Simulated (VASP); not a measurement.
# RuS2 (Laurite): accuracy against cost in the k-mesh and plane-wave cutoff, part 2 of 4

How sensitive are energy, pressure and forces of RuS2 (Laurite) to the k-mesh and plane-wave cutoff? The series runs use r2SCAN. The start is a cell from a database of measured crystal structures.

VASP 6.6.1; r2SCAN; plane waves and PAW (Ru_pv, S).

Still holding for the runs below: This run has no spin polarisation, although Ru can carry a moment. Spin-orbit coupling is off here; it would split degenerate levels.

So far. Step 4 (K-mesh: 3 3 3): Against the run before the energy moves by -14.90 meV an atom and the pressure by -0.46 GPa, after 15 cycles in 16 s.

### 5. K-mesh: 4 4 4

INCAR reads:

```
SYSTEM = RuS2
PREC = Accurate
ENCUT = 400
EDIFF = 1E-06
NELM = 100
ISMEAR = -1
SIGMA = 0.05
LREAL = .FALSE.
ALGO = Normal
METAGGA = R2SCAN
LASPH = .TRUE.
NBANDS = 64
LORBIT = 11
LWAVE = .FALSE.
LCHARG = .FALSE.
KPAR = 8
ISIF = 2
```

POSCAR reads:

```
RuS2
1.0
    5.6106000000      0.0000000000      0.0000000000
    0.0000000000      5.6106000000      0.0000000000
    0.0000000000      0.0000000000      5.6106000000
Ru S
4 8
Direct
    0.0000000000      0.0000000000      0.0000000000
    0.5000000000      0.0000000000      0.5000000000
    0.5000000000      0.5000000000      0.0000000000
    0.0000000000      0.5000000000      0.5000000000
    0.3883100000      0.3883100000      0.3883100000
    0.1116900000      0.6116900000      0.8883100000
    0.8883100000      0.1116900000      0.6116900000
    0.6116900000      0.8883100000      0.1116900000
    0.6116900000      0.6116900000      0.6116900000
    0.8883100000      0.3883100000      0.1116900000
    0.1116900000      0.8883100000      0.3883100000
    0.3883100000      0.1116900000      0.8883100000
```

KPOINTS reads:

```
Automatic mesh
0
Gamma
4 4 4
0 0 0
```

PAW data sets: Ru_pv and S (PBE family, release 64).

Started as:

```console
$ mpirun -np 8 vasp_std
```

Log:

```text
[banner, memory and clock lines left out]
running    8 mpi-ranks, on    1 nodes
[...]
[... a notice as in an earlier step ...]

 [... a notice as in an earlier step ...]

 LDA part: xc-table for (None), standard interpolation
 POSCAR, INCAR and KPOINTS ok, starting setup
[...]
entering main loop
       N       E                     dE             d eps       ncg     rms          rms(c)
DAV:   1     0.775735660697E+03    0.77574E+03   -0.50270E+04  1584   0.134E+03
DAV:   2    -0.140350699015E+03   -0.91609E+03   -0.88508E+03  1576   0.391E+02
DAV:   3    -0.203052186804E+03   -0.62701E+02   -0.61179E+02  1704   0.944E+01
DAV:   4    -0.204746697715E+03   -0.16945E+01   -0.16840E+01  1640   0.157E+01
[...]
DAV:  12    -0.174187156302E+03   -0.30400E-04   -0.26438E-04  1560   0.878E-02    0.323E-02
DAV:  13    -0.174187159188E+03   -0.28860E-05   -0.23671E-05  1648   0.194E-02    0.267E-02
DAV:  14    -0.174187158479E+03    0.70942E-06   -0.56979E-06  1288   0.115E-02
   1 F= -.17418716E+03 E0= -.17418715E+03  d E =-.133175E-04
```

Run time: 51 s. Hardware: 8 MPI ranks of AMD EPYC 9R45, shared host; peak memory 2.3 GiB; 5.4 min of CPU time.

OUTCAR, selected parts (step 5):

```text
  Total        1.9114628      1.9114628      1.9114628     -0.0000000     -0.0000000      0.0000000
  in kB       17.3399768     17.3399768     17.3399768     -0.0000000     -0.0000000      0.0000000
  external PRESSURE =      17.3399768 kB  Pullay stress =       0.0000000 kB

 POSITION                                       TOTAL-FORCE (eV/Angst)
 -----------------------------------------------------------------------------------
      0.00000      0.00000      0.00000         0.000000      0.000000      0.000000
      2.80530      0.00000      2.80530         0.000000      0.000000      0.000000
      2.80530      2.80530      0.00000         0.000000      0.000000      0.000000
      0.00000      2.80530      2.80530         0.000000      0.000000      0.000000
      2.17865      2.17865      2.17865        -0.013927     -0.013927     -0.013927
      0.62665      3.43195      4.98395         0.013927      0.013927     -0.013927
      4.98395      0.62665      3.43195        -0.013927      0.013927      0.013927
      3.43195      4.98395      0.62665         0.013927     -0.013927      0.013927
      3.43195      3.43195      3.43195         0.013927      0.013927      0.013927
      4.98395      2.17865      0.62665        -0.013927     -0.013927      0.013927
      0.62665      4.98395      2.17865         0.013927     -0.013927     -0.013927
      2.17865      0.62665      4.98395        -0.013927      0.013927     -0.013927
 -----------------------------------------------------------------------------------
    total drift:                               -0.000000      0.000000     -0.000000

  FREE ENERGIE OF THE ION-ELECTRON SYSTEM (eV)
  ---------------------------------------------------
  free  energy   TOTEN  =      -174.1871584788 eV

  energy  without entropy=     -174.1871451614  energy(sigma->0) =     -174.18715182

[... 1 part as in an earlier step ...]

[... 2 further parts left out ...]
[key lines of the parts left out:]
E-fermi :   9.3583
```

Against the run before the energy moves by +0.86 meV an atom and the pressure by +0.01 GPa, after 14 cycles in 51 s.

### 6. K-mesh: 5 5 5

INCAR is that of step 5.

POSCAR is that of step 5.

KPOINTS reads:

```
Automatic mesh
0
Gamma
5 5 5
0 0 0
```

Started as:

```console
$ mpirun -np 8 vasp_std
```

Log:

```text
[... set-up lines as in an earlier step ...]
 entering main loop
       N       E                     dE             d eps       ncg     rms          rms(c)
DAV:   1     0.771488960441E+03    0.77149E+03   -0.50067E+04  1592   0.133E+03
DAV:   2    -0.140781442132E+03   -0.91227E+03   -0.88175E+03  1592   0.389E+02
DAV:   3    -0.202992622200E+03   -0.62211E+02   -0.60732E+02  1704   0.942E+01
DAV:   4    -0.204744448933E+03   -0.17518E+01   -0.17409E+01  1600   0.160E+01
[...]
DAV:  12    -0.174187921394E+03   -0.32269E-04   -0.26170E-04  1576   0.866E-02    0.323E-02
DAV:  13    -0.174187923482E+03   -0.20880E-05   -0.21619E-05  1672   0.190E-02    0.261E-02
DAV:  14    -0.174187923086E+03    0.39644E-06   -0.55877E-06  1296   0.113E-02
   1 F= -.17418792E+03 E0= -.17418792E+03  d E =-.921087E-05
```

Elapsed: 51 s, on 8 MPI ranks; peak memory 2.3 GiB; 5.3 min of CPU time.

OUTCAR, selected parts (step 6):

```text
  Total        1.9095323      1.9095323      1.9095323      0.0000000     -0.0000000     -0.0000000
  in kB       17.3224640     17.3224640     17.3224640      0.0000000     -0.0000000     -0.0000000
  external PRESSURE =      17.3224640 kB  Pullay stress =       0.0000000 kB

 POSITION                                       TOTAL-FORCE (eV/Angst)
 -----------------------------------------------------------------------------------
      0.00000      0.00000      0.00000        -0.000000      0.000000      0.000000
      2.80530      0.00000      2.80530        -0.000000      0.000000      0.000000
      2.80530      2.80530      0.00000        -0.000000      0.000000      0.000000
      0.00000      2.80530      2.80530        -0.000000      0.000000      0.000000
      2.17865      2.17865      2.17865        -0.014092     -0.014092     -0.014092
      0.62665      3.43195      4.98395         0.014092      0.014092     -0.014092
      4.98395      0.62665      3.43195        -0.014092      0.014092      0.014092
      3.43195      4.98395      0.62665         0.014092     -0.014092      0.014092
      3.43195      3.43195      3.43195         0.014092      0.014092      0.014092
      4.98395      2.17865      0.62665        -0.014092     -0.014092      0.014092
      0.62665      4.98395      2.17865         0.014092     -0.014092     -0.014092
      2.17865      0.62665      4.98395        -0.014092      0.014092     -0.014092
 -----------------------------------------------------------------------------------
    total drift:                               -0.000000      0.000000     -0.000000

  FREE ENERGIE OF THE ION-ELECTRON SYSTEM (eV)
  ---------------------------------------------------
  free  energy   TOTEN  =      -174.1879230859 eV

  energy  without entropy=     -174.1879138750  energy(sigma->0) =     -174.18791848

[... 2 parts as in an earlier step ...]

[... 1 further part left out ...]
[key lines of the parts left out:]
E-fermi :   9.3730
```

Against the run before the energy moves by -0.06 meV an atom while the pressure stays within 0.01 GPa, after 14 cycles in 51 s.

### 7. K-mesh: 6 6 6

INCAR is that of step 6.

POSCAR is that of step 6.

KPOINTS reads:

```
Automatic mesh
0
Gamma
6 6 6
0 0 0
```

Started as:

```console
$ mpirun -np 8 vasp_std
```

Log:

```text
[... set-up lines as in an earlier step ...]
 entering main loop
       N       E                     dE             d eps       ncg     rms          rms(c)
DAV:   1     0.772467332437E+03    0.77247E+03   -0.50211E+04  3440   0.134E+03
DAV:   2    -0.140339228739E+03   -0.91281E+03   -0.88078E+03  3416   0.391E+02
DAV:   3    -0.203102789488E+03   -0.62764E+02   -0.61346E+02  3816   0.945E+01
DAV:   4    -0.204747733830E+03   -0.16449E+01   -0.16347E+01  3536   0.154E+01
[...]
DAV:  12    -0.174187984145E+03   -0.31499E-04   -0.26720E-04  3408   0.879E-02    0.324E-02
DAV:  13    -0.174187986555E+03   -0.24101E-05   -0.22847E-05  3616   0.194E-02    0.263E-02
DAV:  14    -0.174187986048E+03    0.50667E-06   -0.54941E-06  2848   0.112E-02
   1 F= -.17418799E+03 E0= -.17418798E+03  d E =-.683736E-05
```

Elapsed: 71 s, on 8 MPI ranks; peak memory 2.6 GiB.

From OUTCAR (step 7):

```text
  Total        1.9080658      1.9080658      1.9080658     -0.0000000      0.0000000      0.0000000
  in kB       17.3091604     17.3091604     17.3091604     -0.0000000      0.0000000      0.0000000
  external PRESSURE =      17.3091604 kB  Pullay stress =       0.0000000 kB

 POSITION                                       TOTAL-FORCE (eV/Angst)
 -----------------------------------------------------------------------------------
      0.00000      0.00000      0.00000        -0.000000      0.000000      0.000000
      2.80530      0.00000      2.80530        -0.000000      0.000000      0.000000
      2.80530      2.80530      0.00000        -0.000000      0.000000      0.000000
      0.00000      2.80530      2.80530        -0.000000      0.000000      0.000000
      2.17865      2.17865      2.17865        -0.014036     -0.014036     -0.014036
      0.62665      3.43195      4.98395         0.014036      0.014036     -0.014036
      4.98395      0.62665      3.43195        -0.014036      0.014036      0.014036
      3.43195      4.98395      0.62665         0.014036     -0.014036      0.014036
      3.43195      3.43195      3.43195         0.014036      0.014036      0.014036
      4.98395      2.17865      0.62665        -0.014036     -0.014036      0.014036
      0.62665      4.98395      2.17865         0.014036     -0.014036     -0.014036
      2.17865      0.62665      4.98395        -0.014036      0.014036     -0.014036
 -----------------------------------------------------------------------------------
    total drift:                               -0.000000      0.000000     -0.000000

  FREE ENERGIE OF THE ION-ELECTRON SYSTEM (eV)
  ---------------------------------------------------
  free  energy   TOTEN  =      -174.1879860482 eV

  energy  without entropy=     -174.1879792108  energy(sigma->0) =     -174.18798263

[... 1 part as in an earlier step ...]

[... 2 further parts left out ...]
[key lines of the parts left out:]
E-fermi :   9.3844
```

Against the run before the energy moves by -0.01 meV an atom while the pressure stays within 0.01 GPa, after 14 cycles in 71 s.

### 8. K-mesh: 7 7 7

INCAR is that of step 7.

POSCAR is that of step 7.

KPOINTS reads:

```
Automatic mesh
0
Gamma
7 7 7
0 0 0
```

Started as:

```console
$ mpirun -np 8 vasp_std
```

Log:

```text
[... set-up lines as in an earlier step ...]
 entering main loop
       N       E                     dE             d eps       ncg     rms          rms(c)
DAV:   1     0.769899756930E+03    0.76990E+03   -0.50185E+04  3464   0.133E+03
DAV:   2    -0.140667569016E+03   -0.91057E+03   -0.87854E+03  3440   0.390E+02
DAV:   3    -0.203091885936E+03   -0.62424E+02   -0.61061E+02  3744   0.944E+01
DAV:   4    -0.204746256190E+03   -0.16544E+01   -0.16433E+01  3544   0.156E+01
[...]
DAV:  12    -0.174187914086E+03   -0.31008E-04   -0.27194E-04  3416   0.888E-02    0.325E-02
DAV:  13    -0.174187916149E+03   -0.20635E-05   -0.22074E-05  3600   0.192E-02    0.262E-02
DAV:  14    -0.174187915691E+03    0.45863E-06   -0.57721E-06  2872   0.115E-02
   1 F= -.17418792E+03 E0= -.17418791E+03  d E =-.567912E-05
```

Elapsed: 72 s, on 8 MPI ranks; peak memory 2.6 GiB.

OUTCAR, selected parts (step 8):

```text
  Total        1.9076180      1.9076180      1.9076180     -0.0000000      0.0000000      0.0000000
  in kB       17.3050980     17.3050980     17.3050980     -0.0000000      0.0000000      0.0000000
  external PRESSURE =      17.3050980 kB  Pullay stress =       0.0000000 kB

 POSITION                                       TOTAL-FORCE (eV/Angst)
 -----------------------------------------------------------------------------------
      0.00000      0.00000      0.00000        -0.000000     -0.000000      0.000000
      2.80530      0.00000      2.80530        -0.000000     -0.000000      0.000000
      2.80530      2.80530      0.00000        -0.000000     -0.000000      0.000000
      0.00000      2.80530      2.80530        -0.000000     -0.000000      0.000000
      2.17865      2.17865      2.17865        -0.014098     -0.014098     -0.014098
      0.62665      3.43195      4.98395         0.014098      0.014098     -0.014098
      4.98395      0.62665      3.43195        -0.014098      0.014098      0.014098
      3.43195      4.98395      0.62665         0.014098     -0.014098      0.014098
      3.43195      3.43195      3.43195         0.014098      0.014098      0.014098
      4.98395      2.17865      0.62665        -0.014098     -0.014098      0.014098
      0.62665      4.98395      2.17865         0.014098     -0.014098     -0.014098
      2.17865      0.62665      4.98395        -0.014098      0.014098     -0.014098
 -----------------------------------------------------------------------------------
    total drift:                               -0.000000      0.000000     -0.000000

  FREE ENERGIE OF THE ION-ELECTRON SYSTEM (eV)
  ---------------------------------------------------
  free  energy   TOTEN  =      -174.1879156906 eV

  energy  without entropy=     -174.1879100115  energy(sigma->0) =     -174.18791285

[... 2 parts as in an earlier step ...]

[... 1 further part left out ...]
[key lines of the parts left out:]
E-fermi :   9.3966
```

Against the run before the energy moves by +0.01 meV an atom while the pressure stays within 0.01 GPa, after 14 cycles in 72 s.

### 9. The k-mesh series as a table

This step: convergence of r2SCAN results with the mesh; plane waves and PAW (VASP 6.6.1).

Derived from the runs above.

Differences are taken from the run with 7 7 7. Results of the series, by row:

```tsv
setting	status	energy less the reference (meV/atom)	pressure (GPa)	largest force difference (meV/Å)	gap (eV)	SCF cycles	wall time (s)
1 1 1	converged	-429.6	-8.359	3298	0.3735	15	8.8
2 2 2	converged	14.1	2.188	27	0.9312	14	15.6
3 3 3	converged	-0.7997	1.727	3.868	1.017	15	16
4 4 4	converged	0.06342	1.734	0.171	0.9348	14	51
5 5 5	converged	-4.69e-4	1.732	0.006	0.931	14	51
6 6 6	converged	-0.005815	1.731	0.062	0.9346	14	71
7 7 7	converged	0	1.731	0	0.915	14	72
```

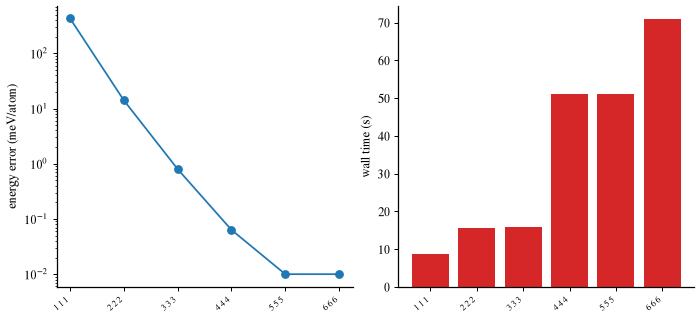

The energy error in size, against the reference run (errors under 0.01 are drawn at 0.01), and the wall time by setting.

### 10. Plane-wave cutoff: ENCUT = 160

This step: r2SCAN; plane waves and PAW (Ru_pv, S) (VASP 6.6.1).

The basis grows with ENCUT, and energy and stress both move with it.

Changes to INCAR since step 8:

```diff
@@ -2,3 +2,3 @@
 PREC = Accurate
-ENCUT = 400
+ENCUT = 160
 EDIFF = 1E-06
```

POSCAR is that of step 8.

KPOINTS reads:

```
Automatic mesh
0
Gamma
4 4 4
0 0 0
```

Started as:

```console
$ mpirun -np 8 vasp_std
```

Log:

```text
[... set-up lines as in an earlier step ...]
 entering main loop
       N       E                     dE             d eps       ncg     rms          rms(c)
DAV:   1     0.293331026202E+03    0.29333E+03   -0.31284E+04  1752   0.652E+02
DAV:   2    -0.176073025699E+03   -0.46940E+03   -0.45265E+03  1736   0.235E+02
DAV:   3    -0.199679469295E+03   -0.23606E+02   -0.23279E+02  1648   0.490E+01
DAV:   4    -0.200078071115E+03   -0.39860E+00   -0.39717E+00  1600   0.633E+00
DAV:   5    -0.200086085419E+03   -0.80143E-02   -0.80132E-02  1640   0.795E-01    0.742E+01
DAV:   6    -0.164996456095E+03    0.35090E+02   -0.42294E+01  1440   0.305E+01    0.330E+01
DAV:   7    -0.164092177832E+03    0.90428E+00   -0.73186E+00  1432   0.139E+01    0.219E+01
DAV:   8    -0.163853358689E+03    0.23882E+00   -0.16601E+00  1488   0.671E+00    0.100E+00
DAV:   9    -0.163858317766E+03   -0.49591E-02   -0.74014E-02  1528   0.915E-01    0.755E-01
DAV:  10    -0.163858437876E+03   -0.12011E-03   -0.66865E-03  1552   0.374E-01    0.314E-01
DAV:  11    -0.163858899482E+03   -0.46161E-03   -0.10194E-03  1512   0.131E-01    0.859E-02
DAV:  12    -0.163858900585E+03   -0.11026E-05   -0.83253E-05  1472   0.310E-02    0.488E-02
DAV:  13    -0.163858897017E+03    0.35679E-05   -0.79942E-06  1504   0.873E-03    0.298E-02
DAV:  14    -0.163858897039E+03   -0.22490E-07   -0.99841E-07   704   0.407E-03
   1 F= -.16385890E+03 E0= -.16385890E+03  d E =-.273143E-05
```

Wall time 14 s (8 MPI ranks); peak memory 1 GiB.

OUTCAR, selected parts (step 10):

```text
   ENCUT  =  160.0 eV  11.76 Ry    3.43 a.u.   5.79  5.79  5.79*2*pi/ulx,y,z

   NELECT =     104.0000    total number of electrons

 E-fermi :   9.3736

 k-point     1 :       0.0000    0.0000    0.0000
  band No.  band energies     occupation
    ...
     48       8.0378      2.00000
     49       8.1666      2.00000
     50       8.1666      2.00000
     51       8.1666      2.00000
     52       8.3501      2.00000
     53       9.8524      0.00014
     54      11.7499      0.00000
     55      11.7499      0.00000
     56      11.7499      0.00000
     57      11.8797      0.00000
    ...

  Total     -174.9525655   -174.9525655   -174.9525655      0.0000000      0.0000000      0.0000000
  in kB    -1587.0951902  -1587.0951902  -1587.0951902      0.0000000      0.0000000      0.0000000
  external PRESSURE =   -1587.0951902 kB  Pullay stress =       0.0000000 kB

 POSITION                                       TOTAL-FORCE (eV/Angst)
 -----------------------------------------------------------------------------------
      0.00000      0.00000      0.00000         0.000000     -0.000000     -0.000000
      2.80530      0.00000      2.80530         0.000000     -0.000000     -0.000000
      2.80530      2.80530      0.00000         0.000000     -0.000000     -0.000000
      0.00000      2.80530      2.80530         0.000000     -0.000000     -0.000000
      2.17865      2.17865      2.17865        -0.103914     -0.103914     -0.103914
      0.62665      3.43195      4.98395         0.103914      0.103914     -0.103914
      4.98395      0.62665      3.43195        -0.103914      0.103914      0.103914
      3.43195      4.98395      0.62665         0.103914     -0.103914      0.103914
      3.43195      3.43195      3.43195         0.103914      0.103914      0.103914
      4.98395      2.17865      0.62665        -0.103914     -0.103914      0.103914
      0.62665      4.98395      2.17865         0.103914     -0.103914     -0.103914
      2.17865      0.62665      4.98395        -0.103914      0.103914     -0.103914
 -----------------------------------------------------------------------------------
    total drift:                                0.000000     -0.000000     -0.000000

  FREE ENERGIE OF THE ION-ELECTRON SYSTEM (eV)
  ---------------------------------------------------
  free  energy   TOTEN  =      -163.8588970392 eV

  energy  without entropy=     -163.8588943077  energy(sigma->0) =     -163.85889567

[... 5 parts as in an earlier step ...]

[... 11 further parts left out ...]
```

Numbers from this step:

| Item | Value |
| --- | --- |
| irreducible k points | 11 |
| free energy (TOTEN) | -163.8589 eV |
| Fermi energy | 9.374 eV |
| pressure | -158.7 GPa |
| valence top at k | 0.5, 0.5, 0 |
| gap on the k-mesh | 1.114 eV |
| least direct gap on the k-mesh | 1.502 eV |

The series starts at -13.6549 eV an atom and -158.71 GPa, after 14 cycles in 14 s.

(Part 2 of 4 ends here.)

[Lines on the potential files, build, host, timing and source positions are cut from VASP's logs without a mark.]

[Logs are printed without paths, hosts, clocks, repeated set-up lines and the standing remarks that a program may print on its own settings, such as how far it seeks lower states.]

[Hosts, paths, dates, database ids (printed as entryN), source tags and the programs' standing remarks are cut or masked in the printed files.]

[A measured line is paired with the nearest computed mode of its activity, which favours agreement.]

[In band tables of VASP the shares of atoms and orbitals are scaled to a sum of 1 inside the atoms' spheres.]
